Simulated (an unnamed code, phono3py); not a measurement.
# TePb (Fm-3m): lattice thermal conductivity, part 2 of 3

How well does the lattice of TePb conduct heat?

What experiment has found for this phase:
- thermal conductivity 2.4 W/m/K near room temperature (given in “Ultralow thermal conductivity from transverse acoustic phonon suppression in distorted crystalline \alpha-MgAgSb”, 2020, arxiv:2001.07070)
- thermal conductivity 2.4 W/m/K near room temperature (given in “Ultralow thermal conductivity from transverse acoustic phonon suppression in distorted crystalline α-MgAgSb”, 2020, pmc:7029039)

unnamed code; DFT LDA, scalar-relativistic, plane waves, PAW.

So far. Step 2 (Probe on a coarse mesh): The start is under -1.7 GPa at this level and looks like an insulator or semiconductor on this mesh. Step 5 (Relaxing to small residual forces and stress): The residual pressure is 4.3e-5 GPa, small enough for phonons. The relaxed cell has a = 6.380 Å (conventional setting).

### Step 6. Anharmonic force constants and conductivity

Pairs of atoms inside the cutoff are displaced in a supercell, the forces give the cubic constants, and these give the three-phonon rates of the Boltzmann equation.

Input file input.yaml:

```yaml
crystal:
  lattice:
    - [0.0, 3.1898925053, 3.1898925053]
    - [3.1898925053, 0.0, 3.1898925053]
    - [3.1898925053, 3.1898925053, 0.0]
  atoms:
    - { symbol: Te, position: [0.5, 0.5, 0.5] }
    - { symbol: Pb, position: [0.0, 0.0, 0.0] }
kpoints:
  mp_grid: { grid: [6, 6, 6] }
hamiltonian:
  xc: lda
scf:
  occupations: { method: fixed }
output:
  eigenvalues: true
phonons:
  method: fd
  dielectric: true
  qmesh: [6, 6, 6]
  temperatures: { t_max: 1000, t_step: 50 }
  qpath:
    path:
      - [[0.0, 0.0, 0.0], [0.5, 0.0, 0.5], [0.625, 0.25, 0.625]]
      - [[0.375, 0.375, 0.75], [0.0, 0.0, 0.0], [0.5, 0.5, 0.5], [0.5, 0.25, 0.75], [0.5, 0.0, 0.5]]
    npoints: 10
  third_order: { supercell: [3, 3, 3], pair_cutoff: 4.661 }
  lattice_thermal_conductivity:
    qmesh: [17, 17, 17]
    temperatures: [100.0, 150.0, 200.0, 300.0, 400.0, 500.0, 600.0, 800.0]
    isotope_mass_variance:
      - { species: Pb, variance: 1.944e-05 }
      - { species: Te, variance: 0.0002839 }
```

On the command line:

```sh
$ dft run input.yaml --threads 16 --pin off --max-ram 30720MiB --backend cpu --events-out ev --progress --plain --runs-dir out
```

Numbers of over 12 decimals in the logs are rounded to 6 here.

The log of the run:

```text
Warning: phonons.dielectric: true without phonons.rigid_motions: the static dielectric tensor ε⁰ will be withheld (ε∞, Z* and the rows of modes are given); for a crystal or a slab, whose only rigid motions are the translations, set phonons.rigid_motions: translations
[...]
Crystal: 12 atoms, lattice volume = 389.502 Å³
Basis set: ecut = 420 eV, 7569 PW (Γ), FFT grids on a1, −a1+a2+a3, −a1+a3
Bands: 108, of which v1, the nominal top of the filled ones, is band 90 counted from 1 (89 counted from 0)
Symmetry: 24 space group operations
k-points: 16 of 36
[...]
SCF iter   1: F=—  HF=-110581.620151 eV  |F-HF|=—  |Δ(HF+E_count)|=         —  Δρ=1.09e-8  dr2=4.64e-13  ethr=1.00e-12  ⟨swp⟩=3.0  Hψ=4395  notcnv=0
[...]
SCF iter   2: F=-110581.620151 eV  HF=-110581.620151 eV  |F-HF|=1.46e-11  |Δ(HF+E_count)|=  1.46e-11  Δρ=3.72e-9  dr2=5.37e-14  ethr=1.00e-12  ⟨swp⟩=3.0  Hψ=3831  notcnv=0
SCF 1 converged in 2 iterations: F = -110581.620151 eV  dr2 = 5.37e-14
[...]
Crystal: 2 atoms, lattice volume = 64.917 Å³
Basis set: ecut = 420 eV, 1243 PW (Γ), exchange–correlation on 64×64×64 points (8 copies of the dense FFT grid, shifted against one another)
Bands: 19, of which v1, the nominal top of the filled ones, is band 15 counted from 1 (14 counted from 0)
Symmetry: 48 space group operations
k-points: 30 of 216 (irreducible under 8 space group operations, time reversal used)
[...]
SCF iter   3: F=-18430.270025 eV  HF=-18430.270025 eV  |F-HF|=5.46e-11  |Δ(HF+E_count)|=  8.37e-11  Δρ=3.66e-7  dr2=4.68e-11  ethr=1.00e-12  ⟨swp⟩=4.4  Hψ=2615  notcnv=0
SCF 2 converged in 3 iterations: F = -18430.270025 eV  dr2 = 4.68e-11
[...]
NSCF: frozen V_eff on 12 k-points
DFPT response loops at Γ: preconditioner auto → none (the input reference at scf.mixing.eps_inf says where Resta's filter doesn't serve); β = 0.50; Broyden in place of MSR1
── the response to a field inside a basis, on 10×10×10 k-points: an SCF that follows is theirs, and a resumed run solves both again ──
Bands: 16, of which v1, the nominal top of the filled ones, is band 15 counted from 1 (14 counted from 0)
k-points: 110
[...]
Eigensolver: Dense (110 Hₖ)
SCF iter   1: F=—  HF=-18430.266737 eV  |F-HF|=—  |Δ(HF+E_count)|=         —  Δρ=1.12e-4  dr2=8.28e-6  ethr=1.00e-1
[...]
SCF iter   4: F=-18430.266734 eV  HF=-18430.266734 eV  |F-HF|=2.04e-10  |Δ(HF+E_count)|=   3.37e-8  Δρ=2.87e-6  dr2=2.22e-9  ethr=8.00e-10
SCF 1 converged in 4 iterations: F = -18430.266734 eV  dr2 = 2.22e-9
[...]
Symmetry: 2 space group operations
k-points: 16 of 36 (time reversal used)
[...]
SCF iter   8: F=-110581.620143 eV  HF=-110581.620143 eV  |F-HF|=0.00e0  |Δ(HF+E_count)|=    0.00e0  Δρ=1.69e-8  dr2=1.59e-12  ethr=1.00e-12  ⟨swp⟩=6.9  Hψ=7646  notcnv=0
SCF 2 converged in 8 iterations: F = -110581.620143 eV  dr2 = 1.59e-12
Symmetry: 1 space group operations
k-points: 20 of 36 (time reversal used)
[...]
SCF iter   8: F=-110581.620143 eV  HF=-110581.620143 eV  |F-HF|=0.00e0  |Δ(HF+E_count)|=    0.00e0  Δρ=1.73e-8  dr2=1.71e-12  ethr=1.00e-12  ⟨swp⟩=7.0  Hψ=9648  notcnv=0
SCF 3 converged in 8 iterations: F = -110581.620143 eV  dr2 = 1.71e-12
[...]
SCF iter   8: F=-110581.620140 eV  HF=-110581.620140 eV  |F-HF|=2.91e-11  |Δ(HF+E_count)|=    0.00e0  Δρ=1.11e-8  dr2=6.41e-13  ethr=1.00e-12  ⟨swp⟩=6.2  Hψ=7037  notcnv=0
SCF 4 converged in 8 iterations: F = -110581.620140 eV  dr2 = 6.41e-13
[...]
SCF iter   8: F=-110581.620140 eV  HF=-110581.620140 eV  |F-HF|=0.00e0  |Δ(HF+E_count)|=  1.46e-11  Δρ=1.12e-8  dr2=1.20e-12  ethr=1.00e-12  ⟨swp⟩=6.2  Hψ=9243  notcnv=0
SCF 5 converged in 8 iterations: F = -110581.620140 eV  dr2 = 1.20e-12
[...]
Basis set: ecut = 420 eV, 7619 PW (Γ), FFT grids on a1, a2, −3a1−3a2+a3
SCF iter   1: F=—  HF=-110581.620149 eV  |F-HF|=—  |Δ(HF+E_count)|=         —  Δρ=6.61e-9  dr2=1.03e-13  ethr=1.00e-12  ⟨swp⟩=3.0  Hψ=4130  notcnv=0
[...]
SCF iter   2: F=-110581.620149 eV  HF=-110581.620149 eV  |F-HF|=1.46e-11  |Δ(HF+E_count)|=  4.37e-11  Δρ=3.07e-9  dr2=2.01e-14  ethr=1.00e-12  ⟨swp⟩=2.1  Hψ=3238  notcnv=0
SCF 6 converged in 2 iterations: F = -110581.620149 eV  dr2 = 2.01e-14
[...]
SCF iter   9: F=-110581.620142 eV  HF=-110581.620142 eV  |F-HF|=2.91e-11  |Δ(HF+E_count)|=  2.91e-11  Δρ=1.12e-8  dr2=2.00e-12  ethr=1.00e-12  ⟨swp⟩=5.2  Hψ=8580  notcnv=0
SCF 7 converged in 9 iterations: F = -110581.620142 eV  dr2 = 2.00e-12
[...]
SCF iter   8: F=—  HF=-110581.620140 eV  |F-HF|=—  |Δ(HF+E_count)|=  2.91e-11  Δρ=1.79e-8  dr2=8.25e-12  ethr=1.00e-12  ⟨swp⟩=1.0  Hψ=1917  notcnv=0  defer=247
[...]
SCF iter   4: F=—  HF=-497617.289005 eV  |F-HF|=—  |Δ(HF+E_count)|=   2.52e-5  Δρ=1.91e-5  dr2=9.39e-6  ethr=1.12e-8  ⟨swp⟩=2.0  Hψ=3921  notcnv=0  defer=432
[...]
SCF iter   8: F=-497617.288222 eV  HF=-497617.288222 eV  |F-HF|=5.82e-10  |Δ(HF+E_count)|=  3.49e-10  Δρ=1.21e-7  dr2=7.42e-10  ethr=1.00e-12  ⟨swp⟩=5.0  Hψ=9813  notcnv=0
SCF 96 converged in 8 iterations: F = -497617.288222 eV  dr2 = 7.42e-10
[...]
SCF iter   9: F=-497617.287792 eV  HF=-497617.287792 eV  |F-HF|=5.82e-11  |Δ(HF+E_count)|=  1.75e-10  Δρ=7.22e-8  dr2=2.81e-10  ethr=1.00e-12  ⟨swp⟩=4.5  Hψ=10325  notcnv=0
SCF 97 converged in 9 iterations: F = -497617.287792 eV  dr2 = 2.81e-10
[...]
SCF iter   9: F=-497617.287741 eV  HF=-497617.287741 eV  |F-HF|=2.33e-10  |Δ(HF+E_count)|=  5.82e-11  Δρ=7.31e-8  dr2=4.11e-10  ethr=1.00e-12  ⟨swp⟩=4.5  Hψ=10168  notcnv=0
SCF 98 converged in 9 iterations: F = -497617.287741 eV  dr2 = 4.11e-10
[...]
SCF iter   9: F=-497617.287411 eV  HF=-497617.287411 eV  |F-HF|=5.82e-11  |Δ(HF+E_count)|=  1.75e-10  Δρ=7.70e-8  dr2=2.90e-10  ethr=1.00e-12  ⟨swp⟩=4.5  Hψ=7697  notcnv=0
SCF 99 converged in 9 iterations: F = -497617.287411 eV  dr2 = 2.90e-10
SCF converged after 2 iterations
Free energy (F): -110581.620151 eV
[...]
Internal energy: -110581.620151 eV  (E = F + TS)
E sigma→0 (E₀):  -110581.620151 eV
Fermi energy:    8.975215 eV
[...]
--- Band table (eV; the first three rows and the last of 16) ---
  k-point 0: bands = [... 86 lower, 7.8111, 7.8111, 8.5508, 8.5508, 10.3236, 10.3236, 10.7163, 10.7163, ... 14 higher]
  k-point 1: bands = [... 86 lower, 8.1064, 8.5508, 8.5903, 8.7545, 10.3236, 10.3519, 10.6114, 10.6737, ... 14 higher]
  k-point 2: bands = [... 86 lower, 8.0047, 8.0047, 8.9752, 8.9752, 9.5443, 9.5443, 10.1043, 10.1043, ... 14 higher]
  k-point 15: bands = [... 86 lower, 7.6072, 7.6072, 7.9093, 7.9093, 11.0717, 11.0717, 11.0939, 11.0939, ... 14 higher]
--- Phonons: 38 displaced members + 10 references (amplitude of the first 0.0025 Å, Σ member SCF iterations 271) ---
  ASR residual: 1.961e-4 → 0.000e0 eV/Å²; symmetrization residual: 8.429e-5 eV/Å²
  largest component of a force at the reference: 5.4e-28 eV/Å
  ASR residual per site (eV/Å²): 1.96e-4 5.06e-5
  Γ frequencies (cm⁻¹): 0.00 0.00 0.00 33.87 33.87 33.87
  Unit cell's response to a homogeneous field: 3 representative field directions (Σ response iterations 15)
  ε∞ (high-frequency dielectric tensor):
       33.078128    -0.000000    -0.000000
       -0.000000    33.078128    -0.000000
       -0.000000    -0.000000    33.078128
  ε⁰ (static dielectric tensor): not given — the deck does not say what the cell's rigid motions are, and on a molecule in a box or a wire the rigid rotations would enter the sum over the modes at Γ. For a crystal or a slab, whose only rigid motions are the translations, set phonons.rigid_motions: translations.
  Born effective charges Z* (e; rows j = field, columns β = displacement):
    site 0:
        -6.07478   -0.00000    0.00000
         0.00000   -6.07478   -0.00000
        -0.00000    0.00000   -6.07478
    site 1:
         6.07478    0.00000   -0.00000
        -0.00000    6.07478    0.00000
         0.00000   -0.00000    6.07478
  Z* charge neutrality: 8.038e-3 e pre-enforcement
  solved inside a basis spanned on the 6×6×6 k-mesh, on 10×10×10 k-points transformed towards the longest dipole: ε∞ is read to err by 1.9e-1, Z* by 6.9e-2 e; Z* is corrected for what the basis lacks
  optical modes at Γ without the LO–TO term, one row a degenerate level:
      ω (cm⁻¹)  modes    IR ((D/Å)²/amu)
         33.87      3            32.3437
  optical modes at Γ + LO–TO along q̂ = [1.0000, 0.0000, 0.0000]:
      ω (cm⁻¹)  modes    IR ((D/Å)²/amu)
         33.87      2            21.5625
        108.88      1            10.7812
  optical modes at Γ + LO–TO along q̂ = [0.0000, 1.0000, 0.0000]:
      ω (cm⁻¹)  modes    IR ((D/Å)²/amu)
         33.87      2            21.5625
        108.88      1            10.7812
  optical modes at Γ + LO–TO along q̂ = [0.0000, 0.0000, 1.0000]:
      ω (cm⁻¹)  modes    IR ((D/Å)²/amu)
         33.87      2            21.5625
        108.88      1            10.7812
--- Phonons (by wavevector): 16 wavevectors in 10 supercells ---
  supercell 1 (6 cells, vectors [1, 0, 0], [0, 3, -3], [0, 0, 2] in multiples of the cell's): 4 displaced members by 0.0025 Å; free energy -110581.620151 eV; taken off its force constants: by the sum rule 1.3e-4, by the symmetrisation 4.0e-5 eV/Å²
  symmetry images taken by strict's conditions (phonons.symmetry_images: auto; settled by no image being taken that strict refuses)
[...]
q = [0.0000, 0.0000, 0.0000] (star 1, supercell 1; hermiticity 3.57e-17, symmetrization 1.96e-6): -0.00 0.00 0.00 33.87 33.87 33.87
[...]
joined force constants: q→R imaginary residual 7.68e-19
  density of states and harmonic sums: on the 18×18×18 q-mesh, interpolated from the force constants of a 6×6×6 supercell (with the dipole–dipole term)
  largest difference from the sums on the solved wave vectors: F 3.83e-3 eV, S 4.98e-6 and C_V 1.15e-6 eV/K
  zero-point energy: 0.026594 eV/cell   skipped modes (ω ≤ 0): 3   left out of the sums: 8.57e-5 of the cell's modes: C_V's classical limit lies that fraction below 3 k_B per atom; for a crystal, a wire or a layer, F and S can be off by more, and a phonons.interpolated_qmesh denser along its periods is the remedy for the sampling
--- Third-order force constants: 50 member SCFs in a 3×3×3 supercell (pair cutoff 4.661 Å, amplitude 0.03 Å, SCF threshold 1.00e-9 eV, Σ member SCF iterations 448) ---
[...]
sum-rule residual: 5.280e-1 → 9.992e-16 eV/Å³; symmetrization residual: 3.690e-3 eV/Å³; largest sum-rule correction relative to its orbit: 3.463e-1, on the orbit of the block of home site 0 with site 0 of cell (-1, 0, 0) and site 0 of cell (-1, 0, 0), whose norm before the correction was 4.318e-1 eV/Å³
--- Lattice thermal conductivity: 17×17×17 mesh (165 irreducible points), tetrahedron method ---
  three-phonon and isotope scattering only; four-phonon, boundary and, in a metal, phonon-electron scattering are left out
  each conductivity is what the modes' populations carry and what the coherences between them add
  conductivity (a third of the tensor's trace), W/(m K), in the relaxation-time approximation and from the full solution:
       T (K)   relaxation time   full solution  iterations             ending  least Ritz value
      100.00           11.5283         13.4840           8          converged          5.825e-1
      150.00            7.6849          9.0581           8          converged          5.739e-1
      200.00            5.7852          6.8429           8          converged          5.695e-1
      300.00            3.8918          4.6162           8          converged          5.650e-1
      400.00            2.9481          3.4987           8          converged          5.627e-1
      500.00            2.3838          2.8278           8          converged          5.614e-1
      600.00            2.0090          2.3811           8          converged          5.604e-1
      800.00            1.5431          1.8240           8          converged          5.593e-1
```

Elapsed: 39 min, on 16 threads of Arm Neoverse V2, shared host; peak memory 26 GiB.

Numbers from this step:

- Γ frequencies: 0, 0, 0, 33.87, 33.87, 33.87 cm⁻¹ (negative: imaginary)
- lowest frequency on the path: 0 cm⁻¹
- zero-point energy: 0.02659 eV/cell
- point group: m-3m
- highest frequency: 122.4 cm⁻¹
- Debye temperature from the second moment: 142 K
- κ at 300 K (relaxation time): 3.892 W/m/K
- κ at 300 K (full solution): 4.616 W/m/K
- dipole term: run
- mean free path at half of κ: 12 nm
- share of κ above the three lowest branches: 0.206
- third-order blocks: 350
- periodic aliases dropped: 24
- largest relative sum-rule correction: 0.3463
- displaced cells, third order: 50

LO-TO term included. The phonon branches at the labelled points (cm⁻¹):

```tsv
point	branch 1	branch 2	branch 3	branch 4	branch 5	branch 6
Γ	0	0	0	34	34	109
X	24	24	30	75	75	81
U	34	42	57	83	90	102
jump to K	34	42	57	83	90	102
Γ	0	0	0	34	34	109
L	59	59	93	100	100	109
W	34	34	68	83	83	101
X	24	24	30	75	75	81
```

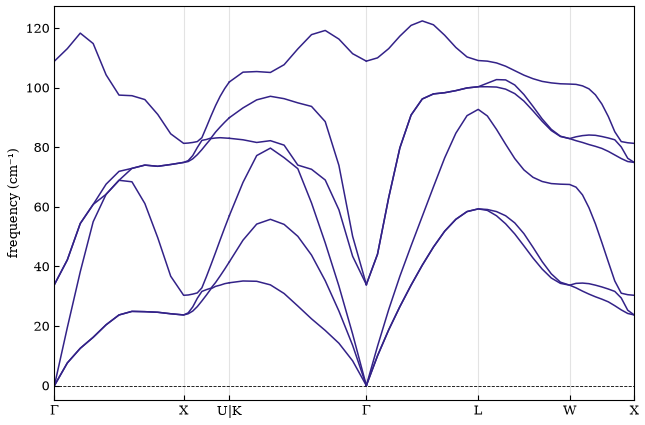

Phonon branches along the path.

W/m/K. Kappa, by row:

```tsv
T (K)	RTA xx	RTA yy	RTA zz	full xx	full yy	full zz	coherence part xx	coherence part yy	coherence part zz	ending	iterations	least Ritz value
100	11.53	11.53	11.53	13.48	13.48	13.48	0.04414	0.04414	0.04414	converged	8	0.583
150	7.685	7.685	7.685	9.058	9.058	9.058	0.04802	0.04802	0.04802	converged	8	0.574
200	5.785	5.785	5.785	6.843	6.843	6.843	0.0525	0.0525	0.0525	converged	8	0.569
300	3.892	3.892	3.892	4.616	4.616	4.616	0.06233	0.06233	0.06233	converged	8	0.565
400	2.948	2.948	2.948	3.499	3.499	3.499	0.07195	0.07195	0.07195	converged	8	0.563
500	2.384	2.384	2.384	2.828	2.828	2.828	0.08073	0.08073	0.08073	converged	8	0.561
600	2.009	2.009	2.009	2.381	2.381	2.381	0.08855	0.08855	0.08855	converged	8	0.56
800	1.543	1.543	1.543	1.824	1.824	1.824	0.1015	0.1015	0.1015	converged	8	0.559
```

Table of lattice thermal conductivity by temperature:

```tsv
temperature (K)	RTA xx (W/m/K)	full xx (W/m/K)
100	11.5	13.5
150	7.68	9.06
200	5.79	6.84
300	3.89	4.62
400	2.95	3.50
500	2.38	2.83
600	2.01	2.38
800	1.54	1.82
```

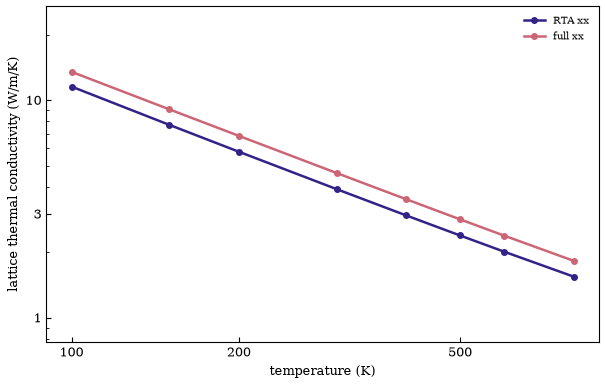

Lattice thermal conductivity against temperature.

The modes has structure finer than the step of the table below, so its rows give means over 10 cm⁻¹, whole bins alone (the curve runs from -10 to 136 cm⁻¹). Peaks (cm⁻¹: height): Pb 35.0: 0.0659, 50.6: 0.0573, 67.1: 0.0392; Te 98.3: 0.107.

Phonopy on the run's constants, 15x15x15 mesh, Gaussian sigma 2.0 cm⁻¹. Table of modes by wavenumber; means over each step; values in 1/cm⁻¹/cell:

```tsv
wavenumber (cm⁻¹)	Pb	Te
0	5.9e-5	3.6e-5
10	0.00110	4.3e-4
20	0.00863	0.00293
30	0.0456	0.0124
40	0.0550	0.0118
50	0.0537	0.00724
60	0.0353	0.00751
70	0.0342	0.0182
80	0.0254	0.0463
90	0.0178	0.0613
100	0.0131	0.0901
110	0.00662	0.0337
120	0.00350	0.00797
130	1.5e-5	2.8e-5
```

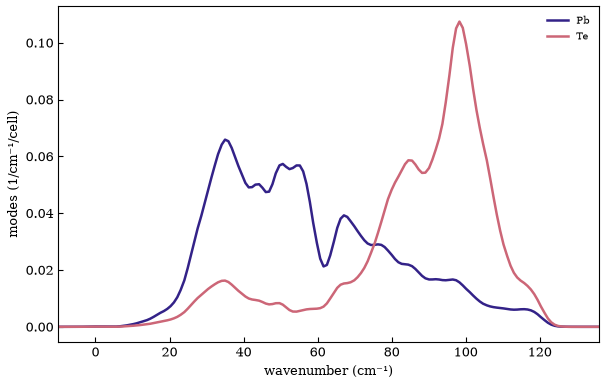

Modes, plotted against wavenumber.

Distinct triplets, nearest first. Third order norms, by row:

```tsv
sites	side 1 (Å)	side 2 (Å)	side 3 (Å)	norm of the 27 components (eV/Å³)
Te-Te-Te	0	0	0	0
Pb-Pb-Pb	0	0	0	0
Te-Te-Pb	0	3.19	3.19	6.572
Te-Pb-Pb	0	3.19	3.19	6.69
Te-Te-Pb	3.19	3.19	4.51	0.261
Te-Pb-Pb	3.19	3.19	4.51	0.464
Te-Te-Te	0	4.51	4.51	0.443
Te-Te-Te	4.51	4.51	4.51	0.033
Pb-Pb-Pb	0	4.51	4.51	0.565
Pb-Pb-Pb	4.51	4.51	4.51	0.045
```

Born charge (rows field, columns displacement) (e), principal values of the symmetric part by kind of site:

```tsv
atom	atoms with these values	low	middle	high	mean
Te1	1	-6.07	-6.07	-6.07	-6.07
Pb2	1	6.07	6.07	6.07	6.07
```

In full for Te1:

```
-6.07  0.00  0.00
 0.00 -6.07  0.00
 0.00  0.00 -6.07
```

RTA, 300 K. Kappa by branch, by row:

```tsv
branch (by rank)	mean frequency (THz)	mean rms speed (km/s)	median lifetime (ps)	share of kappa
1	1.07	1.14	9.26	0.314
2	1.33	1.21	7.22	0.285
3	1.97	1.41	2.88	0.195
4	2.54	1.18	2.94	0.094
5	2.78	0.98	2.37	0.075
6	3.16	0.81	2.27	0.037
```

Spectral kappa at 300 K against frequency; read off at these points; values in W/m/K/THz:

```tsv
frequency (THz)	relaxation time (W/m/K/THz)	full solution (W/m/K/THz)
0.05	0	0
0.35	0.610	0.628
0.45	1.39	1.44
0.65	0.876	0.902
0.85	1.81	1.88
1.15	3.47	3.81
1.45	2.08	2.54
1.75	0.495	0.684
1.95	0.427	0.629
2.25	0.780	1.08
2.55	1.22	1.58
2.65	1.29	1.73
2.85	0.693	1.12
3.05	0.216	0.392
3.35	0.146	0.111
3.65	0.00133	-0.00221
```

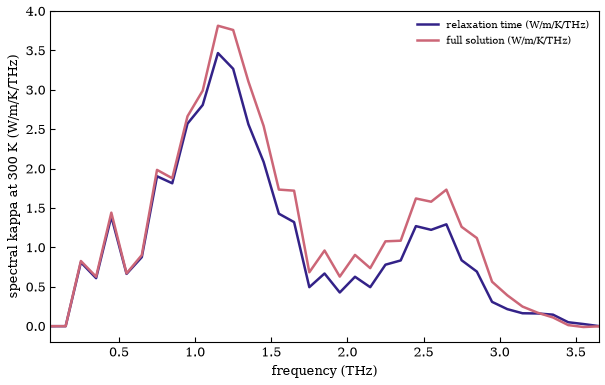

Spectral kappa at 300 K against frequency.

[end of part 2 of 3]

[Logs are printed without paths, hosts, clocks, repeated set-up lines and the standing remarks that a program may print on its own settings, such as how far it seeks lower states.]

[Hosts, paths, dates, database ids (printed as entryN), source tags and the programs' standing remarks are cut or masked in the printed files.]

[A step with changed settings may run another functional than the one named; its input shows which.]
